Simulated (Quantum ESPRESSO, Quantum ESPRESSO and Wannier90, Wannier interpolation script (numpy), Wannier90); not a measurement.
## Strain and the Hall conductivities of Si2Ni

How sensitive is the Hall response of Si2Ni to the lattice?

Method: PBE, plane waves, spinors with spin–orbit coupling; Wannier interpolation, in Quantum ESPRESSO and Wannier90.

### Step 1. The starting structure

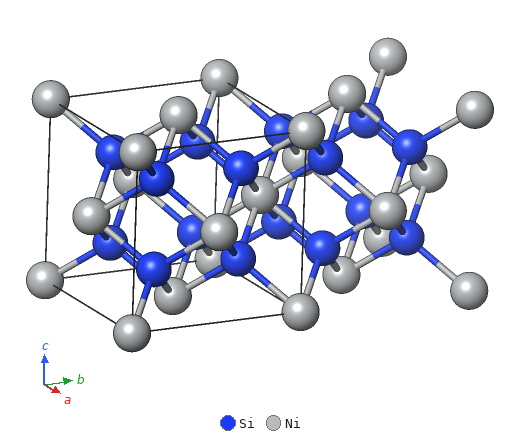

Start, viewed slightly off an axis; silicon blue, nickel light grey. 1×2×1 cells are drawn. This picture shows the conventional cell, with its axes. Some periodic images of atoms are drawn too.

The cell is taken from the Crystallography Open Database. 

### Step 2. SCF on spinors, Quantum ESPRESSO

A spin Hall current needs spin–orbit coupling here, so the states are spinors from the start. The run fixes the density and the energy scale for the windows of the Wannier step.

File scf.in:

```
&control
  calculation = 'scf', prefix = 'w', outdir = './tmp', pseudo_dir = './pseudo'
/
&system
  ibrav = 0, nat = 3, ntyp = 2
  ecutwfc = 83
  occupations = 'smearing', smearing = 'fd', degauss = 0.003675
  nbnd = 45
  noncolin = .true., lspinorb = .true.
/
&electrons
  conv_thr = 1e-09, mixing_beta = 0.4, mixing_mode = 'plain', electron_maxstep = 100
/
CELL_PARAMETERS angstrom
 0.00000000 2.70300000 2.70300000
 2.70300000 0.00000000 2.70300000
 2.70300000 2.70300000 0.00000000
ATOMIC_SPECIES
 Si 1.0 Si.upf
 Ni 1.0 Ni.upf
ATOMIC_POSITIONS crystal
 Si 0.25000000 0.25000000 0.25000000
 Si 0.75000000 0.75000000 0.75000000
 Ni 0.00000000 0.00000000 0.00000000
K_POINTS automatic
 7 7 7 0 0 0
```

Command:

```
OMP_NUM_THREADS=1 mpirun -n 4 pw.x -nk 4 -in scf.in > scf.out
```

The log of the run:

```text
[excerpt: banner, timings and solver notes left out]
Program PWSCF v.7.5 starts
     bravais-lattice index     =            0
     lattice parameter (alat)  =       7.2237  a.u.
     unit-cell volume          =     266.5414 (a.u.)^3
     number of atoms/cell      =            3
     number of atomic types    =            2
     number of electrons       =        26.00
     number of Kohn-Sham states=           45
[...]
Called by electrons:
     Called by c_bands:
     Called by *egterg:
     Called by h_psi:
                                        0.00s GPU  (     190 calls)
     General routines
     Parallel routines
=------------------------------------------------------------------------------=
   JOB DONE.
=------------------------------------------------------------------------------=
=------------------------------------------------------------------------------=
   JOB DONE.
=------------------------------------------------------------------------------=
[key lines of the parts left out:]
!    total energy              =    -352.53577691 Ry
the Fermi energy is    13.3546 ev
convergence has been achieved in  11 iterations
```

It took 31 s on 4 MPI ranks of Arm Neoverse V2, shared host; 2.1 min of CPU time.

This step gave:

```
Fermi energy : 13.35 eV
```

The run, held to time reversal, converged; its Fermi energy lies at 13.35 eV on this program's zero.

### Step 3. Non-self-consistent run

This interface needs every point of a uniform mesh, without symmetry, and many empty states for the outer window.

File nscf.in:

```
&control
  calculation = 'nscf', prefix = 'w', outdir = './tmp', pseudo_dir = './pseudo', verbosity = 'low'
/
&system
  ibrav = 0, nat = 3, ntyp = 2
  ecutwfc = 83
  occupations = 'smearing', smearing = 'fd', degauss = 0.003675
  nbnd = 78
  noncolin = .true., lspinorb = .true.
  nosym = .true., noinv = .true.
/
&electrons
  conv_thr = 1e-09, mixing_beta = 0.4, mixing_mode = 'plain', electron_maxstep = 100, diago_full_acc = .true.
/
CELL_PARAMETERS angstrom
 0.00000000 2.70300000 2.70300000
 2.70300000 0.00000000 2.70300000
 2.70300000 2.70300000 0.00000000
ATOMIC_SPECIES
 Si 1.0 Si.upf
 Ni 1.0 Ni.upf
ATOMIC_POSITIONS crystal
 Si 0.25000000 0.25000000 0.25000000
 Si 0.75000000 0.75000000 0.75000000
 Ni 0.00000000 0.00000000 0.00000000
K_POINTS crystal
125
 0.0000000000 0.0000000000 0.0000000000 0.00800000
 0.0000000000 0.0000000000 0.2000000000 0.00800000
 0.0000000000 0.0000000000 0.4000000000 0.00800000
 ... (the rest of the uniform mesh)
```

Command:

```
OMP_NUM_THREADS=1 mpirun -n 4 pw.x -nk 4 -in nscf.in > nscf.out
```

The log of the run:

```text
[excerpt: banner, timings and solver notes left out]
[banner, memory and clock lines left out]
     bravais-lattice index     =            0
     lattice parameter (alat)  =       7.2237  a.u.
     unit-cell volume          =     266.5414 (a.u.)^3
     number of atoms/cell      =            3
     number of atomic types    =            2
     number of electrons       =        26.00
     number of Kohn-Sham states=           78
     kinetic-energy cutoff     =      83.0000  Ry
     charge density cutoff     =     332.0000  Ry
[...]
Dense  grid:    27317 G-vectors     FFT dimensions: (  45,  45,  45)
     The potential is recalculated from file :
     ./tmp/w.save/charge-density
     Starting wfcs are   36 randomized atomic wfcs +   42 random wfcs
     Band Structure Calculation
     End of band structure calculation
     Number of k-points >= 100: set verbosity='high' to print the bands.
     the Fermi energy is    13.4685 ev
     (compare with:    13.3546 eV, computed in scf)
     XML data file, pseudopotentials, collected wavefunctions
                                        0.00s GPU  (    1295 calls)
                                        0.00s GPU  (    1295 calls)
```

Elapsed: 4.6 min, on 4 MPI ranks.

### Step 4. The interface to Wannier90

Overlaps between neighbouring points give spreads and the position operator; the spin matrices serve the spin current.

File pw2wan.in:

```
&inputpp
  outdir = './tmp', prefix = 'w', seedname = 'w'
  write_mmn = .true., write_amn = .true., write_spn = .true., spn_formatted = .true.
/
```

Command:

```
OMP_NUM_THREADS=1 mpirun -n 4 pw2wannier90.x -in pw2wan.in > pw2wannier90.out
```

The log of the run:

```text
[excerpt: banner, timings and solver notes left out]
[banner, memory and clock lines left out]
     Reading nscf_save data
     ./tmp/w.save/
     IMPORTANT: XC functional enforced from input :
     Exchange-correlation= PBE
                           (   1   4   3   4   0   0   0)
     Any further DFT definition will be discarded
     Please, verify this is what you really want
     Reading collected, re-writing distributed wavefunctions
      Spin CASE ( non-collinear )
  Wannier mode is: standalone
  -----------------
  *** Reading nnkp
  -----------------
[...]
0.353553    0.353553    0.353553  1  1  1    1.000000
[... cut ...]
  *** Compute  A projections
  Number of local k points =      125
  AMN calculated
  ---------------
  *** Compute  M
  ---------------
  Number of local k points =      125
  MMN calculated
  ------------------
  *** Compute  Spin
  ------------------
  Number of local k points =      125
  SPIN calculated
  *** Orbital terms are not computed
  *** SHC terms are not computed
  ----------------
  *** Write bands
  ----------------
  *** Plot info is not printed
  *** Parity info is not printed
  ------------
  *** Stop pp
  ------------
     Internal routines:
     Internal routines:
```

It took 58 s on 4 MPI ranks; 3.9 min of CPU time.

### Step 5. Wannier90

Wannier90 first disentangles the subspace, then fixes the gauge.

File w.win:

```
num_wann = 34
num_bands = 70
exclude_bands = 1-8
dis_win_max = 44.77
dis_froz_max = 16.35
dis_num_iter = 200
dis_conv_tol = 1e-7
dis_mix_ratio = 0.8
num_iter = 200
conv_tol = 1e-6
conv_window = 4
num_print_cycles = 50
guiding_centres = true
spinors = true
spn_formatted = true
write_u_matrices = true
begin projections
f=0.250000,0.250000,0.250000:s;p
f=0.750000,0.750000,0.750000:s;p
f=0.000000,0.000000,0.000000:s;p;d
end projections
begin unit_cell_cart
ang
 0.00000000 2.70300000 2.70300000
 2.70300000 0.00000000 2.70300000
 2.70300000 2.70300000 0.00000000
end unit_cell_cart
begin atoms_frac
Si 0.25000000 0.25000000 0.25000000
Si 0.75000000 0.75000000 0.75000000
Ni 0.00000000 0.00000000 0.00000000
end atoms_frac
mp_grid = 5 5 5
begin kpoints
 0.0000000000 0.0000000000 0.0000000000
 0.0000000000 0.0000000000 0.2000000000
 0.0000000000 0.0000000000 0.4000000000
 ... (the rest of the uniform mesh)
end kpoints
```

Command:

```
OMP_NUM_THREADS=1 mpirun -n 4 wannier90.x w > wannier90.out
```

The log of the run:

```text
[excerpt: banners, tables of k-points and intermediate centres left out]
                                    SYSTEM
                                    ------
                              Lattice Vectors (Ang)
                    a_1     0.000000   2.703000   2.703000
                    a_2     2.703000   0.000000   2.703000
                    a_3     2.703000   2.703000   0.000000
                   Unit Cell Volume:      39.49737  (Ang^3)
                        Reciprocal-Space Vectors (Ang^-1)
                    b_1    -1.162261   1.162261   1.162261
[...]
 All done: wannier90 exiting
```

Read from the output:

```
gauge-invariant spread : 30.16 Å²
diagonal spread        : 0.06249 Å²
off-diagonal spread    : 20.50 Å²
total spread           : 50.73 Å²
```

Interpolated by postw90 (geninterp) along a path through the zone, the model misses the run's bands near the Fermi energy by 58 meV r.m.s. (164 meV at most).

### Step 6. Berry-phase sums

Now the model is summed over the zone. Several meshes show the convergence; the finer ones use the symmetry of the state to skip equivalent points.

A script takes Wannier90's subspace and gauge as they are, with no iterations of its own, and reads the exact spin matrices. Pairs of states closer than 0.02 eV are damped in the spin and orbital sums (the key broadening serves the optics alone). Meshes are rounded to multiples of the Wannier mesh, and the results are averaged over the point group, which imposes its zeros and equalities. 

File berry.in:

```
seed = w
model = wannier90
reduce_mesh = true
fermi_energy = 13.35458
temperature = 300
threads = 4
electrons = 18
meshes = 25 25 25  55 55 55  80 80 80
outer_window = -0.67 44.77
frozen_window = -0.67 16.35
broadening = 0.2
```

Command:

```
python berry.py berry.in
```

The log of the run:

```text
Wannier interpolation of Berry-phase quantities

 bands 70, functions 34, k-points 125 (5 5 5), neighbours 8
 states in the outer window: 64 to 68; frozen: 20 to 26
 subspace: Omega_I = 30.1609 A^2 [...]; least singular value of the projections 2.55e-01; [...]; share on the trial orbitals 0.8936
 total spread 50.7281 A^2
   n      centre (A)                     spread (A^2)
   1    1.3515    1.3515    1.3515     1.4383
   2    1.3515    1.3515    1.3515     1.4383
   3    1.3515    1.3515    1.3515     1.9173
   4    1.3515    1.3515    1.3515     1.9173
   5    1.3515    1.3515    1.3515     1.9173
   6    1.3515    1.3515    1.3515     1.9173
[...]
sums are averaged over 96 operations of the point group (48 with time reversal)
 Fermi level of the model for 18 electrons at 300 K: 13.3753 eV (+21 meV from the typed one)
 model ready after 5 s

 anomalous Hall conductivity at the Fermi level (S/cm)
   mesh            T = 0: yz          zx          xy    |  T: yz          zx          xy       seconds   points summed
   25   25   25          0.0         0.0         0.0  |         0.0         0.0         0.0       9.4     15625
   55   55   55          0.0         0.0         0.0  |         0.0         0.0         0.0       4.2      7000
   80   80   80          0.0         0.0         0.0  |         0.0         0.0         0.0      10.8     18125
 mesh 25 25 25: spin Hall z:xy x:yz y:zx      24.8      24.8      24.8; orbital     402.6     402.6     402.6; Nernst   0.000   0.000   0.000
 mesh 55 55 55: spin Hall z:xy x:yz y:zx     -18.6     -18.6     -18.6; orbital     364.8     364.8     364.8; Nernst   0.000   0.000   0.000
 mesh 80 80 80: spin Hall z:xy x:yz y:zx       8.8       8.8       8.8; orbital     391.4     391.4     391.4; Nernst   0.000   0.000   0.000
 largest part removed by the averaging on the shifted mesh 25 25 25 (noise of model and mesh): ahc 0, shc 17, ohc 148

 at the Fermi level, T = 300 K: states below 18.000, density of states 0.857 /eV a cell
[...]
plasma energies xx yy zz (eV):    5.455    5.455    5.455
[...]
spin Hall conductivity ((hbar/e) S/cm); rows current, columns field
   x         0.0        0.0        0.0
             0.0        0.0        8.8
             0.0       -8.8        0.0
   y         0.0        0.0       -8.8
             0.0        0.0        0.0
             8.8        0.0        0.0
   z         0.0        8.8        0.0
            -8.8        0.0        0.0
             0.0        0.0        0.0
 orbital (atom-centred) Hall conductivity ((hbar/e) S/cm); rows current, columns field
   x         0.0        0.0        0.0
             0.0        0.0      391.4
             0.0     -391.4        0.0
   y         0.0        0.0     -391.4
             0.0        0.0        0.0
           391.4        0.0        0.0
   z         0.0      391.4        0.0
          -391.4        0.0        0.0
             0.0        0.0        0.0
[...]
done after 29 s
```

Elapsed: 30 s, on 4 threads; peak memory 0.54 GiB.

The model misses the run's bands near the Fermi energy by more than 50 meV r.m.s. or 400 meV, so its sums are not taken as properties.

This step gave:

```
least singular value of the projections            : 0.2555
miss along the path near the Fermi energy, r.m.s.  : 0.0575 eV
miss along the path near the Fermi energy, largest : 0.1641 eV
```

### Step 7. SCF on spinors, Quantum ESPRESSO

The cell is changed (volume strain -0.060, counted from the unstrained cell), and the chain is run anew.

The cell differs from the one that the last finished run ended in (a 3.823 → 3.745 Å, b 3.823 → 3.745 Å, c 3.823 → 3.745 Å).

scf.in: that of step 2 with these lines changed.

```diff
@@ -14,5 +14,5 @@
 CELL_PARAMETERS angstrom
- 0.00000000 2.70300000 2.70300000
- 2.70300000 0.00000000 2.70300000
- 2.70300000 2.70300000 0.00000000
+ 0.00000000 2.64782125 2.64782125
+ 2.64782125 0.00000000 2.64782125
+ 2.64782125 2.64782125 0.00000000
 ATOMIC_SPECIES
```

Command:

```
OMP_NUM_THREADS=1 mpirun -n 4 pw.x -nk 4 -in scf.in > scf.out
```

The log of the run:

```text
[excerpt: banner, timings and solver notes left out]
[banner, memory and clock lines left out]
     bravais-lattice index     =            0
     lattice parameter (alat)  =       7.0762  a.u.
     unit-cell volume          =     250.5489 (a.u.)^3
     number of atoms/cell      =            3
     number of atomic types    =            2
     number of electrons       =        26.00
     number of Kohn-Sham states=           45
[...]
The total energy is F=E-TS. E is the sum of the following terms:
     one-electron contribution =    -254.76973896 Ry
     hartree contribution      =     141.29316102 Ry
     xc contribution           =     -49.38386398 Ry
     ewald contribution        =    -189.66527023 Ry
     convergence has been achieved in  11 iterations
     XML data file, charge density, pseudopotentials, collected wavefunctions
                                        0.00s GPU  (     200 calls)
                                        0.00s GPU  (     200 calls)
[key lines of the parts left out:]
!    total energy              =    -352.52623381 Ry
the Fermi energy is    14.5873 ev
```

The job ended after 32 s (4 MPI ranks).

This step gave:

```yaml
fermi_energy: 14.59 eV
```

The run, held to time reversal, converged; its Fermi energy lies at 14.59 eV on this program's zero.

(Part 1 of 2 ends here.)

[Logs and program files are shortened in this print: banners, set-up blocks, solver, clock and traceback lines can be left out without a mark of their own.]

[Logs are printed without paths, hosts, clocks, repeated set-up lines and the standing remarks that a program may print on its own settings, such as how far it seeks lower states.]

[Hosts, paths, dates, database ids (printed as entryN), source tags and the programs' standing remarks are cut or masked in the printed files.]

[Where a cell is said to come from a database of computed structures, the database is the Materials Project.]

[Lattice constants of own cells that a recipe calls measured were typed without a cited source.]
